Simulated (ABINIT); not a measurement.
# CsSnBr3 (Pm-3m): G0W0 in ABINIT against the exchange cutoff, part 2 of 2

How does the gap of CsSnBr3 (Pm-3m) converge in the exchange cutoff?

ABINIT 10.8.3; PBE and many-body steps on it, plane waves. Known limits of the many-body steps: not at the basis limit; exchange with frozen shells missing; screening runs away on this mesh; no spin-orbit coupling; coarse k mesh.

So far. Step 2 (Screening, 2×2×2 mesh, 172 bands, screening to 130.6 eV): Local fields lower ε∞ by 21 %. The value itself is an artefact of the mesh, where one narrow direct gap carries too much weight. Step 5 (12.8 Ha): The gap on the mesh goes from 0.50 eV to 0.97 eV, a correction of +0.46 eV.

### Step 6. 22.4 Ha

Level of this step: G0W0 on PBE, plane waves, norm-conserving pseudopotentials (ABINIT).

run.abi

```
acell 3*1.0 Angstrom
rprim 
  5.839005610000 0.000000000000 0.000000000000
  0.000000000000 5.839005610000 0.000000000000
  0.000000000000 0.000000000000 5.839005610000
ntypat 3
znucl 55 50 35
natom 5
typat 1 2 3 3 3
xred 
  0.000000000000 0.000000000000 0.000000000000
  0.500000000000 0.500000000000 0.500000000000
  0.500000000000 0.000000000000 0.500000000000
  0.500000000000 0.500000000000 0.000000000000
  0.000000000000 0.500000000000 0.500000000000
pp_dirpath "pseudos"
pseudos "Cs.upf, Sn.upf, Br.upf"
ecut 32
ngkpt 2 2 2
nshiftk 1
shiftk 0 0 0
kptopt 1
chksymbreak 0
istwfk *1
occopt 1
irdwfk 1
optdriver 4
nband 172
gwcalctyp 0
ecutsigx 22.4
symsigma 1
nkptgw 2
kptgw 
  0.5000000000 0.5000000000 0.5000000000
  0.0000000000 0.0000000000 0.0000000000
bdgw 
  19 25
  20 25
ecuteps 4.8
irdscr 1
ppmodel 1
indata_prefix "in"
outdata_prefix "out"
tmpdata_prefix "tmp"
```

Run with:

```sh
$ OMP_NUM_THREADS=1 mpirun -n 8 abinit run.abi > log
```

The log of the run:

```text
.Version 10.8.3 of ABINIT. v10.8.2 released Aug 2026.

 Symmetries : space group Pm -3 m (#221); Bravais cP (primitive cubic)
[... echo of the input left out ...]
== DATASET  1 ==================================================================
-   mpi_nproc: 8, omp_nthreads: 1 (-1 if OMP is not activated)

--- !DatasetInfo
iteration_state: {dtset: 1, }
dimensions: {natom: 5, nkpt: 4, mband: 172, nsppol: 1, nspinor: 1, nspden: 1, mpw: 11656, }
cutoff_energies: {ecut:  32.0, pawecutdg:  -1.0, }
[...]
Band     E0 <VxcDFT>   SigX SigC(E0)      Z dSigC/dE  Sig(E)    E-E0       E
[...]
24   6.058  -6.382  -2.748  -3.321   0.826  -0.211  -6.124   0.259   6.316
       25   6.058  -6.382  -2.748  -3.321   0.826  -0.211  -6.124   0.259   6.316

== END DATASET(S) ==============================================================
================================================================================

 -outvars: echo values of variables after computation  --------
           etotal      0.0000000000E+00
            nband         172
             nkpt           4
          spgroup         221
 [... the other variables as echoed above ...]

 Calculation completed.
```

Elapsed: 37 s, on 8 MPI ranks of Intel Xeon Platinum 8488C (Sapphire Rapids), shared host; peak memory 3.1 GiB.

Numbers from this step:

| Property | Result |
| --- | --- |
| G0W0 gap on the points computed | 0.964 eV |
| starting gap on the mesh | 0.5042 eV |
| k of the valence top | 0.5, 0.5, 0.5 |
| k of the conduction bottom | 0.5, 0.5, 0.5 |
| least direct G0W0 gap on the computed points | 0.964 eV |

Against the run before, the gap moves by −0.003 eV.

### Step 7. 32 Ha

run.abi: that of step 6 with these lines changed.

```diff
@@ -29,3 +29,3 @@
 gwcalctyp 0
-ecutsigx 22.4
+ecutsigx 32
 symsigma 1
```

The log of the run:

```text
.Version 10.8.3 of ABINIT. v10.8.2 released Aug 2026.

 Symmetries : space group Pm -3 m (#221); Bravais cP (primitive cubic)
[... echo of the input left out ...]
== DATASET  1 ==================================================================
-   mpi_nproc: 8, omp_nthreads: 1 (-1 if OMP is not activated)

--- !DatasetInfo
iteration_state: {dtset: 1, }
dimensions: {natom: 5, nkpt: 4, mband: 172, nsppol: 1, nspinor: 1, nspden: 1, mpw: 11656, }
cutoff_energies: {ecut:  32.0, pawecutdg:  -1.0, }
[...]
Band     E0 <VxcDFT>   SigX SigC(E0)      Z dSigC/dE  Sig(E)    E-E0       E
[...]
24   6.058  -6.382  -2.748  -3.321   0.826  -0.211  -6.124   0.259   6.316
       25   6.058  -6.382  -2.748  -3.321   0.826  -0.211  -6.124   0.259   6.316

== END DATASET(S) ==============================================================
================================================================================

 -outvars: echo values of variables after computation  --------
           etotal      0.0000000000E+00
            nband         172
             nkpt           4
          spgroup         221
 [... the other variables as echoed above ...]

 Calculation completed.
```

The job ended after 37 s (8 MPI ranks; peak memory 3.2 GiB).

Numbers from this step:

```yaml
g0w0_gap_on_the_points_computed: 0.964 eV
starting_gap_on_the_mesh: 0.5042 eV
k_of_the_valence_top: 0.5, 0.5, 0.5
k_of_the_conduction_bottom: 0.5, 0.5, 0.5
least_direct_g0w0_gap_on_the_computed_points: 0.964 eV
```

Against the run before, the gap moves by +0.000 eV.

### Step 8. The runs together

Times are wall times on 8 MPI ranks of Intel Xeon Platinum 8488C (Sapphire Rapids), shared host, good to a factor of about two. A run's time includes the screening step that it read.

```
    run   mesh  bands  screening cutoff (eV)  DFT gap (eV)  gap on the mesh (eV)  direct (eV)  ε∞ used  time
 3.2 Ha  2×2×2    172                  130.6         0.504                 0.605        0.605   108.31  68 s
 6.4 Ha  2×2×2    172                  130.6         0.504                 0.953        0.953   108.31  89 s
12.8 Ha  2×2×2    172                  130.6         0.504                 0.967        0.967   108.31  89 s
22.4 Ha  2×2×2    172                  130.6         0.504                 0.964        0.964   108.31  90 s
  32 Ha  2×2×2    172                  130.6         0.504                 0.964        0.964   108.31  90 s
```

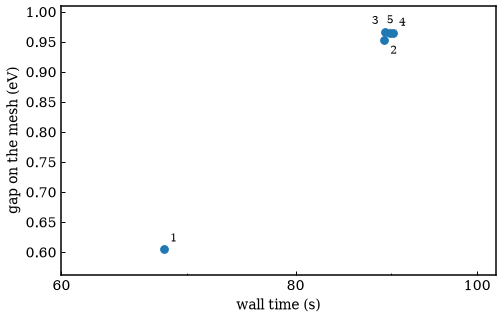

Result against wall time. Points are numbered: 1 3.2 Ha; 2 6.4 Ha; 3 12.8 Ha; 4 22.4 Ha; 5 32 Ha.

### Step 9. Outcome

| Property | Result |
| --- | --- |
| 3.2 Ha | 0.605 eV |
| 6.4 Ha | 0.953 eV |
| 12.8 Ha | 0.967 eV |
| 22.4 Ha | 0.964 eV |
| 32 Ha | 0.964 eV |
| known limits | not at the basis limit; exchange with frozen shells missing; screening runs away on this mesh; no spin-orbit coupling; coarse k mesh |

In words: The setting moved: exchange cutoff. From 3.2 Ha to 32 Ha the gap moves by +0.36 eV. It holds to 0.03 eV from 6.4 Ha on. Bands and screening cutoff are coupled, so a series along one setting does not show full convergence. Below the screening cutoff the correlation part is cut too. Bands and cutoff are finite, so the gap is not at the basis limit. The miss can reach some tenths of an eV and take either sign; the mesh is an error of its own. In the G0W0 runs levels were corrected at 2 k points alone, so a gap called «on the mesh» is the least over those, and an edge elsewhere would be missed. The 2×2×2 mesh is coarse for this cell, which bears on the long-range parts of exchange and screening. This is the ideal cubic cell; many perovskites, halides above all, are cubic only on average, and local tilts or off-centring can widen the gap. The norm-conserving file of at least one element keeps a d shell over frozen s and p shells of the same row. Exchange with those shells is missing from the self-energy, an error of 0.3 to 0.9 eV in cases checked, whose sign depends on which edge lies on those atoms. For the PBE start: On this mesh the RPA ε∞ passes 90, more than nearly any semiconductor shows; a coarse mesh does this where one point with a narrow direct gap carries much weight. The screening is then too strong, and the G0W0 gap should not be taken as the material's. The many-body steps are scalar-relativistic: spin-orbit coupling is not in them.

[Paths, hosts, dates, memory and timing lines, banners, echoed tables and standing remarks are left out of the program output.]

[Logs are printed without paths, hosts, clocks, repeated set-up lines and the standing remarks that a program may print on its own settings, such as how far it seeks lower states.]

[Runs of the session that timed out or met a known fault of the program may be left out.]

[Hosts, paths, dates, database ids (printed as entryN), source tags and the programs' standing remarks are cut or masked in the printed files.]

[G0W0 gaps are taken among the corrected bands and points alone; a level outside them can change the order at an edge.]

[Where the unnamed code stands beside ABINIT at settings called matched, ABINIT's density can come from a denser mesh and the files from another edition; pairs whose starting gaps differed by over 0.03 eV were left out, so agreement reads better than it is.]
